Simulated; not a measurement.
# Geometry relaxation of VPt2 (part 1 of 3)

VPt2 (Immm, 3 atoms in the cell), computed with DFT, PBEsol, PAW with the program's default frozen-core files, scalar-relativistic, spin-polarised.

The structure derives from an entry of the Crystallography Open Database. Its volume is 0.60 times that of the source entry. It belongs to a series of runs on one base structure; here: shape and atoms relaxed at 0.6 of the volume.

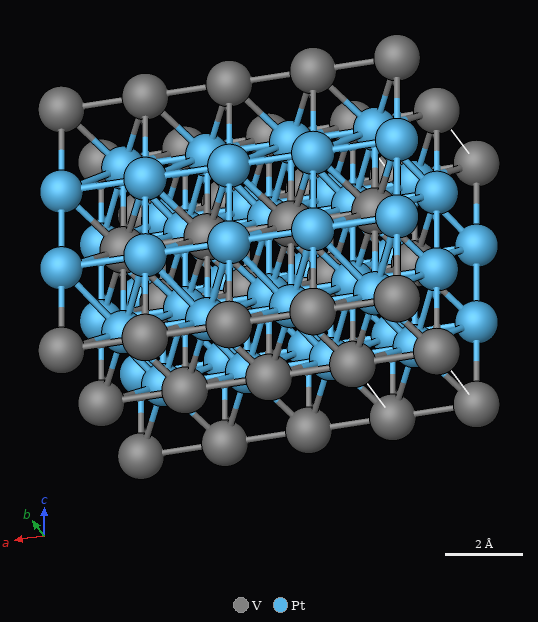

The starting structure (ball-and-stick view of the cell 2 times as large as that of the calculation, set on its symmetry axes, repeated 4 × 2 × 1, seen at an oblique angle). An atom can appear more than once, as a periodic image. Near neighbours in the periodic cell (some may lie outside the picture): V has 10 Pt at 2.27 to 2.39 Å and 2 V at 2.30 Å; Pt has 7 Pt at 2.23 to 2.35 Å and 5 V at 2.27 to 2.39 Å.

## Input file
```yaml
crystal:
  lattice:
    - [-1.1512855881, 1.6025220641, 3.5099450366]
    - [1.1512855881, -1.6025220641, 3.5099450366]
    - [1.1512855881, 1.6025220641, -3.5099450366]
  atoms:
    - { symbol: V, position: [0.0, 0.0, 0.0], spin: 1.5 }
    - { symbol: Pt, position: [0.659, 0.659, 0.0] }
    - { symbol: Pt, position: [0.341, 0.341, 0.0] }
magnetization:
  spin_polarized: true
kpoints:
  mp_grid: { grid: [16, 16, 16] }
scf:
  occupations: { method: fermi_dirac, width: 0.05 }
hamiltonian:
  xc: pbesol
  pseudopotentials: { kind: paw }
output:
  forces: true
  stress: true
  write_density: true
  write_potential: true
  elf: true
  volumetric_format: npy
relax:
  f_tol: 0.01
  max_steps: 30
  cell: { stress_tol: 0.37, fix: [volume] }
```

Hardware: 1 thread of Arm Neoverse V2, 24 GiB of memory available, shared host.

Launched with:
```bash
dft run input.yaml --threads 1 --pin off --max-ram 3072MiB --backend cpu --events-out ev --progress --plain --runs-dir out
```

## Output
```
Engine: dft, aarch64-unknown-linux-gnu
Pseudopotentials: kind: paw
Pseudopotential: V, paw, valence charge 13, recommended cutoff 420 eV (normal), V.paw
Pseudopotential: Pt, paw, valence charge 18, recommended cutoff 420 eV (normal), Pt.paw
Functional definition: PBEsol
  exchange = pbesol_x
  correlation = pbesol_c
Crystal: 3 atoms, lattice volume = 25.903 Å³
Basis set: ecut = 420 eV, 517 PW (Γ), exchange–correlation on 54×54×54 points (8 copies of the dense FFT grid, shifted against one another)
Bands: 31, of which v1, the nominal top of the filled ones, is band 25 counted from 1 (24 counted from 0)
Symmetry: 8 space group operations
Space group: Immm (ITA 71), of the structure as read, at distance tolerance 3.0e-5 Å
Magnetic group: BNS 71.533 (UNI 631), of the structure as read, at distance tolerance 3.0e-5 Å
k-points: 621 of 4096
Non-local potential: V, projectors of the file, l = 0: 3, l = 1: 2, l = 2: 3, l = 3: 1
Non-local potential: Pt, projectors of the file, l = 0: 3, l = 1: 2, l = 2: 2, l = 3: 1
PAW form: soft (Blöchl's): semilocal exchange-correlation on the pseudo side does not see the compensation charge
PAW frozen core: V, regenerated for the run's functional, and the local potential with it (the file was generated under x = pbe(κ = 0.804, μ = 0.2195149727645171), c = pbe(β = 0.06672455060314922))
PAW frozen core: Pt, regenerated for the run's functional, and the local potential with it (the file was generated under x = pbe(κ = 0.804, μ = 0.2195149727645171), c = pbe(β = 0.06672455060314922))
PAW one-centre angular grid: V, 590 points (default); XC on 64 Gauss nodes
PAW one-centre angular grid: Pt, 590 points (default); XC on 64 Gauss nodes
Initial density: superposition of atomic densities (chi_scale 0.1, normalization cell, long waves kept (reshape's long-wave potential 0.00 eV rms))
Starting moments: Σ|m| = 1.5 μB on 1 of 3 sites
Initial wavefunctions: pseudopotential atomic-orbital guess
Functional: x = pbesol(κ = 0.804, μ = 0.12345679012345678), c = pbesol(β = 0.046)
SCF iter   1: F=—  HF=-27635.147914 eV  |F-HF|=—  |Δ(HF+E_count)|=         —  Δρ=9.41e-2 (↑8.22e-2 ↓9.41e-2)  dr2=8.57e0  dr2_m=3.63e-1  M=0.591 μB ∫|m|=0.864 μB  β_m=0.30  ethr=3.10e-3  ⟨swp⟩=5.9  Hψ=149444  notcnv=0
Mixer restart at iter 1: flushing history
preconditioner: auto → Kerker (q_TF=auto, 3.034 Å⁻¹)  [metal: Δε(μ)=0.001 eV  Ē_g=12.467 eV  σ=0.050 eV  W_gap=0.00  n_scr=10 (ndim 8)  ℏωp=36.5 eV  f_vac=0.000  D(μ)=1.17/eV (n_scr^D=6)]
spin=Collinear: Kerker preconditioning applied to the charge; magnetization (m = ρ↑ − ρ↓) channel mixes plain (no charge-response kernel on spin).
SCF iter   2: F=—  HF=-27637.144868 eV  |F-HF|=—  |Δ(HF+E_count)|=    2.00e0  Δρ=7.82e-2 (↑5.99e-2 ↓7.82e-2)  dr2=6.26e0  dr2_m=2.29e-1  M=0.537 μB ∫|m|=0.783 μB  β_m=0.58  ethr=3.10e-3  ⟨swp⟩=2.4  Hψ=60430  notcnv=0  defer=1497
SCF iter   3: F=—  HF=-27639.909623 eV  |F-HF|=—  |Δ(HF+E_count)|=    2.76e0  Δρ=2.63e-2 (↑2.63e-2 ↓2.14e-2)  dr2=2.97e-1  dr2_m=4.69e-2  M=0.252 μB ∫|m|=0.364 μB  β_m=0.67  ethr=3.10e-3  ⟨swp⟩=4.1  Hψ=87445  notcnv=1  defer=1497
SCF iter   4: F=—  HF=-27640.007356 eV  |F-HF|=—  |Δ(HF+E_count)|=         —  Δρ=2.30e-2 (↑2.30e-2 ↓1.61e-2)  dr2=4.99e-2  dr2_m=7.44e-2  M=0.037 μB ∫|m|=0.071 μB  β_m=0.67  ethr=6.07e-4  ⟨swp⟩=2.2  Hψ=74528  notcnv=0  defer=1474
Mixer restart at iter 4: flushing history
SCF iter   5: F=—  HF=-27640.062294 eV  |F-HF|=—  |Δ(HF+E_count)|=   5.49e-2  Δρ=1.24e-2 (↑1.24e-2 ↓4.91e-3)  dr2=2.68e-2  dr2_m=1.32e-2  M=0.017 μB ∫|m|=0.032 μB  β_m=0.84  ethr=1.02e-4  ⟨swp⟩=2.5  Hψ=64975  notcnv=0  defer=1481
SCF iter   6: F=—  HF=-27640.082050 eV  |F-HF|=—  |Δ(HF+E_count)|=   1.98e-2  Δρ=1.48e-3 (↑1.45e-3 ↓1.48e-3)  dr2=1.37e-3  dr2_m=1.43e-5  M=0.001 μB ∫|m|=0.002 μB  β_m=0.86  ethr=5.46e-5  ⟨swp⟩=2.9  Hψ=68027  notcnv=0  defer=1481
SCF iter   7: F=—  HF=-27640.082092 eV  |F-HF|=—  |Δ(HF+E_count)|=   4.23e-5  Δρ=4.46e-4 (↑4.46e-4 ↓4.10e-4)  dr2=8.66e-5  dr2_m=1.21e-5  M=0.001 μB ∫|m|=0.001 μB  β_m=0.89  ethr=2.80e-6  ⟨swp⟩=2.0  Hψ=67896  notcnv=0  defer=1475
SCF iter   8: F=—  HF=-27640.082231 eV  |F-HF|=—  |Δ(HF+E_count)|=   1.39e-4  Δρ=5.50e-4 (↑4.12e-4 ↓5.50e-4)  dr2=2.40e-4  dr2_m=1.39e-6  M=0.000 μB ∫|m|=0.000 μB  β_m=0.89  ethr=1.77e-7  ⟨swp⟩=2.3  Hψ=67504  notcnv=0  defer=1475
SCF iter   9: F=—  HF=-27640.082228 eV  |F-HF|=—  |Δ(HF+E_count)|=   3.25e-6  Δρ=3.91e-5 (↑3.91e-5 ↓2.19e-5)  dr2=8.40e-7  dr2_m=5.75e-8  M=0.000 μB ∫|m|=0.000 μB  β_m=0.94  ethr=1.77e-7  ⟨swp⟩=2.1  Hψ=66927  notcnv=0  defer=1475
SCF iter  10: F=—  HF=-27640.082217 eV  |F-HF|=—  |Δ(HF+E_count)|=   1.06e-5  Δρ=8.41e-6 (↑8.41e-6 ↓6.28e-6)  dr2=7.11e-8  dr2_m=7.36e-10  M=0.000 μB ∫|m|=0.000 μB  β_m=0.97  ethr=1.71e-9  ⟨swp⟩=2.2  Hψ=53623  notcnv=0  defer=1475
SCF iter  11: F=—  HF=-27640.082217 eV  |F-HF|=—  |Δ(HF+E_count)|=   3.25e-9  Δρ=7.87e-7 (↑7.21e-7 ↓7.87e-7)  dr2=4.45e-10  dr2_m=1.72e-12  M=0.000 μB ∫|m|=0.000 μB  β_m=0.99  ethr=1.45e-10  ⟨swp⟩=2.0  Hψ=52481  notcnv=0  defer=1475
SCF iter  12: F=-27640.082217 eV  HF=-27640.082217 eV  |F-HF|=1.93e-10  |Δ(HF+E_count)|=  2.18e-11  Δρ=3.92e-7 (↑3.70e-7 ↓3.92e-7)  dr2=2.21e-10  dr2_m=5.37e-14  M=0.000 μB ∫|m|=0.000 μB  ethr=1.00e-12  ⟨swp⟩=5.0  Hψ=191391  notcnv=0
WARN: the starting moments were not kept: the SCF closed with an absolute magnetisation of 1.3e-7 μB, where they sum to 1.5 μB in size (1 site). That is at most 0.1 of that sum. Measured as dr2_m measures the in/out step, that magnetisation stands 9.7e-15 eV from none, at or under the dr2_threshold of 1.0e-7 eV: it is no larger than a step whose dr2_m would equal this threshold. The system may hold no moment; this SCF shows only that its start led to no more than that. To try another start: raise the starting moments (crystal.atoms[].spin, magnetization.per_species, magnetization.initial_magnetization, or on a non-collinear deck that types none of these the spinor_matrix: blocks that start its atoms; where the total moment is fixed, keep their sum and leave initial_magnetization as it is; typed ones take the place of any that the run laid by itself, positive ones on a crystal's lanthanoids without a Hubbard term where scf.initial_density.shell_occupations: [] is typed) or, if the notice of its spin-set hold's release reads "site moments contracting" or "site moments show no strong build", lengthen the hold (scf.mixing.spin_hold: { on: { confirm: 4 } }). Each may lead to a state that holds a moment. A second SCF, from the converged charge density, with the starting moments and any scf.initial_density.shell_occupations laid on it anew, would have followed, and was not run: the deck does not ask for one (magnetization.retry_lost_moments is false, the default). To let it run, set magnetization.retry_lost_moments: true and run the deck again, where that key's refused combinations let it; where memory then withholds it, that run's warning says so.
SCF 1 converged in 12 iterations: F = -27640.082217 eV  dr2 = 2.21e-10
  greatest PAW one-centre occupation: 1.002 electrons in one spin orbital (limit 2), on the V atom at site 0 (counted from 0), in its partial waves of l = 1
relax step   1: F+E_penalty+E_count = -27640.08221715 eV  Δ(F+E_penalty+E_count) = +0.000e0 eV  max|allowed force component| = 2.691e0 eV/Å  Δτ_max = 0.0000 Å  P = +444.626 GPa  Ω = 25.903 Å³  fix = [volume]  reactions: volume +444.626 GPa  (12 SCF iters, accepted)
Initial density: handed on by an earlier stage of this run
Starting moments: Σ|m| = 1.5 μB on 1 of 3 sites; this step starts from the density that it was given
Initial wavefunctions: those handed on with the density
iter 1 solved again at ethr=1.08e-5 eV; its pass at ethr=3.10e-3 eV (dr2=5.27e-3 eV) is discarded
SCF iter   1: F=—  HF=-27640.099282 eV  |F-HF|=—  |Δ(HF+E_count)|=         —  Δρ=3.74e-3 (↑3.74e-3 ↓3.68e-3)  dr2=5.15e-3  dr2_m=7.22e-5  M=0.000 μB ∫|m|=0.002 μB  β_m=0.65  ethr=1.08e-5  ⟨swp⟩=1.9  Hψ=185809  notcnv=0
preconditioner: auto → none  [metal: Δε(μ)=0.001 eV  Ē_g=18.338 eV  σ=0.050 eV  W_gap=0.00  n_scr=6 (ndim 8)  ℏωp=40.6 eV  f_vac=0.000  D(μ)=1.41/eV (n_scr^D=10)]
SCF iter   2: F=—  HF=-27640.098702 eV  |F-HF|=—  |Δ(HF+E_count)|=   5.80e-4  Δρ=1.85e-3 (↑1.85e-3 ↓1.80e-3)  dr2=3.98e-3  dr2_m=1.35e-5  M=0.000 μB ∫|m|=0.001 μB  β_m=0.39  ethr=1.05e-5  ⟨swp⟩=2.0  Hψ=62377  notcnv=0
SCF iter   3: F=—  HF=-27640.099017 eV  |F-HF|=—  |Δ(HF+E_count)|=   3.15e-4  Δρ=1.15e-3 (↑1.15e-3 ↓1.10e-3)  dr2=2.73e-4  dr2_m=1.24e-5  M=0.000 μB ∫|m|=0.001 μB  β_m=0.53  ethr=8.11e-6  ⟨swp⟩=2.0  Hψ=61089  notcnv=0
SCF iter   4: F=—  HF=-27640.099950 eV  |F-HF|=—  |Δ(HF+E_count)|=   9.33e-4  Δρ=2.37e-4 (↑2.37e-4 ↓2.23e-4)  dr2=7.55e-5  dr2_m=6.50e-7  M=0.000 μB ∫|m|=0.000 μB  β_m=0.77  ethr=5.57e-7  ⟨swp⟩=2.0  Hψ=58172  notcnv=0
SCF iter   5: F=—  HF=-27640.100342 eV  |F-HF|=—  |Δ(HF+E_count)|=   3.92e-4  Δρ=1.12e-4 (↑1.12e-4 ↓1.10e-4)  dr2=2.78e-5  dr2_m=4.11e-9  M=0.000 μB ∫|m|=0.000 μB  β_m=0.70  ethr=1.54e-7  ⟨swp⟩=2.5  Hψ=66728  notcnv=0
SCF iter   6: F=—  HF=-27640.100398 eV  |F-HF|=—  |Δ(HF+E_count)|=   5.57e-5  Δρ=6.80e-5 (↑6.80e-5 ↓6.73e-5)  dr2=6.19e-6  dr2_m=4.94e-9  M=0.000 μB ∫|m|=0.000 μB  β_m=0.71  ethr=5.68e-8  ⟨swp⟩=2.0  Hψ=54317  notcnv=0
SCF iter   7: F=—  HF=-27640.100416 eV  |F-HF|=—  |Δ(HF+E_count)|=   1.81e-5  Δρ=1.57e-5 (↑1.57e-5 ↓1.49e-5)  dr2=3.84e-7  dr2_m=2.50e-9  M=-0.000 μB ∫|m|=0.000 μB  β_m=0.68  ethr=1.26e-8  ⟨swp⟩=2.5  Hψ=67921  notcnv=0
SCF iter   8: F=—  HF=-27640.100418 eV  |F-HF|=—  |Δ(HF+E_count)|=   1.56e-6  Δρ=7.58e-6 (↑7.58e-6 ↓7.28e-6)  dr2=7.69e-8  dr2_m=8.26e-10  M=-0.000 μB ∫|m|=0.000 μB  β_m=0.78  ethr=7.83e-10  ⟨swp⟩=2.4  Hψ=59710  notcnv=0
SCF iter   9: F=-27640.100418 eV  HF=-27640.100418 eV  |F-HF|=6.65e-8  |Δ(HF+E_count)|=   3.00e-7  Δρ=6.96e-6 (↑6.96e-6 ↓6.81e-6)  dr2=7.17e-8  dr2_m=5.88e-11  M=-0.000 μB ∫|m|=0.000 μB  ethr=1.57e-10  ⟨swp⟩=6.7  Hψ=237993  notcnv=0
the starting moments were not kept: the SCF closed with an absolute magnetisation of 3.6e-6 μB, where they sum to 1.5 μB in size (1 site). That is at most 0.1 of that sum. Measured as dr2_m measures the in/out step, that magnetisation stands 6.9e-12 eV from none, at or under the dr2_threshold of 3.0e-7 eV: it is no larger than a step whose dr2_m would equal this threshold.
SCF 2 converged in 9 iterations: F = -27640.100418 eV  dr2 = 7.17e-8
relax step   2: F+E_penalty+E_count = -27640.10041780 eV  Δ(F+E_penalty+E_count) = -1.820e-2 eV  max|allowed force component| = 1.875e0 eV/Å  Δτ_max = 0.0286 Å  P = +444.529 GPa  Ω = 25.903 Å³  energy of the carried Pulay correction = -7.079e-18 eV  fix = [volume]  reactions: volume +444.529 GPa  (9 SCF iters, dr2 threshold 3.00e-7 eV, accepted)
iter 1 solved again at ethr=1.76e-6 eV; its pass at ethr=3.10e-3 eV (dr2=8.62e-4 eV) is discarded
SCF iter   1: F=—  HF=-27640.131134 eV  |F-HF|=—  |Δ(HF+E_count)|=         —  Δρ=1.48e-3 (↑1.48e-3 ↓1.47e-3)  dr2=8.85e-4  dr2_m=5.12e-5  M=-0.000 μB ∫|m|=0.002 μB  β_m=0.65  ethr=1.76e-6  ⟨swp⟩=2.3  Hψ=195055  notcnv=0
preconditioner: auto → none  [metal: Δε(μ)=0.002 eV  Ē_g=18.366 eV  σ=0.050 eV  W_gap=0.01  n_scr=6 (ndim 8)  ℏωp=40.6 eV  f_vac=0.000  D(μ)=1.34/eV (n_scr^D=10)]
SCF iter   2: F=—  HF=-27640.131120 eV  |F-HF|=—  |Δ(HF+E_count)|=   1.36e-5  Δρ=7.18e-4 (↑7.18e-4 ↓6.58e-4)  dr2=5.43e-4  dr2_m=9.45e-6  M=-0.000 μB ∫|m|=0.001 μB  β_m=0.41  ethr=1.76e-6  ⟨swp⟩=2.0  Hψ=55885  notcnv=0
SCF iter   3: F=—  HF=-27640.131125 eV  |F-HF|=—  |Δ(HF+E_count)|=   4.98e-6  Δρ=4.41e-4 (↑4.41e-4 ↓4.17e-4)  dr2=3.37e-5  dr2_m=7.82e-6  M=-0.000 μB ∫|m|=0.001 μB  β_m=0.52  ethr=1.11e-6  ⟨swp⟩=2.0  Hψ=53970  notcnv=0
SCF iter   4: F=—  HF=-27640.131231 eV  |F-HF|=—  |Δ(HF+E_count)|=   1.06e-4  Δρ=1.12e-4 (↑1.12e-4 ↓1.03e-4)  dr2=1.16e-5  dr2_m=5.44e-7  M=-0.000 μB ∫|m|=0.000 μB  β_m=0.55  ethr=6.87e-8  ⟨swp⟩=2.3  Hψ=61197  notcnv=0
SCF iter   5: F=—  HF=-27640.131260 eV  |F-HF|=—  |Δ(HF+E_count)|=   2.88e-5  Δρ=5.51e-5 (↑5.51e-5 ↓4.68e-5)  dr2=3.64e-6  dr2_m=9.60e-8  M=-0.000 μB ∫|m|=0.000 μB  β_m=0.77  ethr=2.37e-8  ⟨swp⟩=2.0  Hψ=55611  notcnv=0
SCF iter   6: F=—  HF=-27640.131285 eV  |F-HF|=—  |Δ(HF+E_count)|=   2.53e-5  Δρ=3.20e-5 (↑3.20e-5 ↓3.07e-5)  dr2=1.41e-6  dr2_m=6.50e-10  M=-0.000 μB ∫|m|=0.000 μB  β_m=0.83  ethr=7.43e-9  ⟨swp⟩=2.5  Hψ=63806  notcnv=0
SCF iter   7: F=—  HF=-27640.131288 eV  |F-HF|=—  |Δ(HF+E_count)|=   3.22e-6  Δρ=8.07e-6 (↑8.07e-6 ↓8.05e-6)  dr2=1.08e-7  dr2_m=7.62e-10  M=0.000 μB ∫|m|=0.000 μB  β_m=0.79  ethr=2.88e-9  ⟨swp⟩=2.4  Hψ=67598  notcnv=0
SCF iter   8: F=—  HF=-27640.131288 eV  |F-HF|=—  |Δ(HF+E_count)|=   2.08e-7  Δρ=2.99e-6 (↑2.69e-6 ↓2.99e-6)  dr2=9.85e-9  dr2_m=1.74e-10  M=0.000 μB ∫|m|=0.000 μB  β_m=0.82  ethr=2.20e-10  ⟨swp⟩=2.2  Hψ=57076  notcnv=0
SCF iter   9: F=-27640.131288 eV  HF=-27640.131288 eV  |F-HF|=3.17e-9  |Δ(HF+E_count)|=   2.47e-8  Δρ=1.59e-6 (↑1.59e-6 ↓1.45e-6)  dr2=3.41e-9  dr2_m=6.46e-12  M=0.000 μB ∫|m|=0.000 μB  ethr=2.01e-11  ⟨swp⟩=6.0  Hψ=218528  notcnv=0
the starting moments were not kept: the SCF closed with an absolute magnetisation of 1.8e-6 μB, where they sum to 1.5 μB in size (1 site). That is at most 0.1 of that sum. Measured as dr2_m measures the in/out step, that magnetisation stands 2.2e-12 eV from none, at or under the dr2_threshold of 3.0e-7 eV: it is no larger than a step whose dr2_m would equal this threshold.
SCF 3 converged in 9 iterations: F = -27640.131288 eV  dr2 = 3.41e-9
relax step   3: F+E_penalty+E_count = -27640.13128844 eV  Δ(F+E_penalty+E_count) = -3.087e-2 eV  max|allowed force component| = 3.449e-2 eV/Å  Δτ_max = 0.0103 Å  P = +444.091 GPa  Ω = 25.903 Å³  energy of the carried Pulay correction = -7.079e-18 eV  fix = [volume]  reactions: volume +444.091 GPa  (9 SCF iters, dr2 threshold 3.00e-7 eV, accepted)
iter 1 solved again at ethr=2.97e-8 eV; its pass at ethr=3.10e-3 eV (dr2=1.46e-5 eV) is discarded
SCF iter   1: F=—  HF=-27640.131513 eV  |F-HF|=—  |Δ(HF+E_count)|=         —  Δρ=1.50e-4 (↑1.36e-4 ↓1.50e-4)  dr2=8.96e-6  dr2_m=1.73e-6  M=-0.000 μB ∫|m|=0.000 μB  β_m=0.65  ethr=2.97e-8  ⟨swp⟩=3.0  Hψ=186986  notcnv=0
preconditioner: auto → none  [metal: Δε(μ)=0.004 eV  Ē_g=18.359 eV  σ=0.050 eV  W_gap=0.02  n_scr=6 (ndim 8)  ℏωp=40.6 eV  f_vac=0.000  D(μ)=1.34/eV (n_scr^D=10)]
SCF iter   2: F=—  HF=-27640.131514 eV  |F-HF|=—  |Δ(HF+E_count)|=   6.85e-7  Δρ=7.19e-5 (↑7.19e-5 ↓6.32e-5)  dr2=2.90e-6  dr2_m=3.21e-7  M=-0.000 μB ∫|m|=0.000 μB  β_m=0.43  ethr=1.83e-8  ⟨swp⟩=2.1  Hψ=57938  notcnv=0
SCF iter   3: F=—  HF=-27640.131514 eV  |F-HF|=—  |Δ(HF+E_count)|=   3.25e-7  Δρ=4.20e-5 (↑4.20e-5 ↓4.17e-5)  dr2=1.89e-7  dr2_m=2.11e-7  M=-0.000 μB ∫|m|=0.000 μB  β_m=0.57  ethr=5.91e-9  ⟨swp⟩=2.0  Hψ=54804  notcnv=0
SCF iter   4: F=—  HF=-27640.131514 eV  |F-HF|=—  |Δ(HF+E_count)|=   4.79e-7  Δρ=9.80e-6 (↑8.78e-6 ↓9.80e-6)  dr2=2.94e-8  dr2_m=1.17e-8  M=-0.000 μB ∫|m|=0.000 μB  β_m=0.60  ethr=3.86e-10  ⟨swp⟩=2.1  Hψ=57097  notcnv=0
iter 5 did not close the SCF: its close was put off for a magnetic moment that had not settled (scf_convergence_deferred on its scf_iter line)
SCF iter   5: F=-27640.131514 eV  HF=-27640.131514 eV  |F-HF|=1.20e-7  |Δ(HF+E_count)|=   1.03e-7  Δρ=9.57e-6 (↑9.20e-6 ↓9.57e-6)  dr2=1.35e-7  dr2_m=5.34e-10  M=-0.000 μB ∫|m|=0.000 μB  β_m=0.58  ethr=6.00e-11  ⟨swp⟩=6.3  Hψ=220620  notcnv=0
SCF iter   6: F=-27640.131514 eV  HF=-27640.131514 eV  |F-HF|=1.43e-7  |Δ(HF+E_count)|=   1.73e-9  Δρ=1.00e-5 (↑9.76e-6 ↓1.00e-5)  dr2=1.55e-7  dr2_m=5.85e-11  M=-0.000 μB ∫|m|=0.000 μB  ethr=6.00e-11  ⟨swp⟩=6.2  Hψ=199302  notcnv=0
the starting moments were not kept: the SCF closed with an absolute magnetisation of 4.6e-6 μB, where they sum to 1.5 μB in size (1 site). That is at most 0.1 of that sum. Measured as dr2_m measures the in/out step, that magnetisation stands 1.3e-11 eV from none, at or under the dr2_threshold of 3.0e-7 eV: it is no larger than a step whose dr2_m would equal this threshold.
SCF 4 converged in 6 iterations: F = -27640.131514 eV  dr2 = 1.55e-7
relax step   4: F+E_penalty+E_count = -27640.13151409 eV  Δ(F+E_penalty+E_count) = -2.257e-4 eV  max|allowed force component| = 2.473e-2 eV/Å  Δτ_max = 0.0001 Å  P = +444.113 GPa  Ω = 25.903 Å³  energy of the carried Pulay correction = -7.079e-18 eV  fix = [volume]  reactions: volume +444.113 GPa  (6 SCF iters, dr2 threshold 3.00e-7 eV, accepted)
iter 1 solved again at ethr=6.22e-9 eV; its pass at ethr=3.10e-3 eV (dr2=3.05e-6 eV) is discarded
```

Timing: the run behind this (3 atoms in its input) needed 6 min of wall time on one thread of Arm Neoverse V2. The machine was shared with other jobs. The program was a development build.
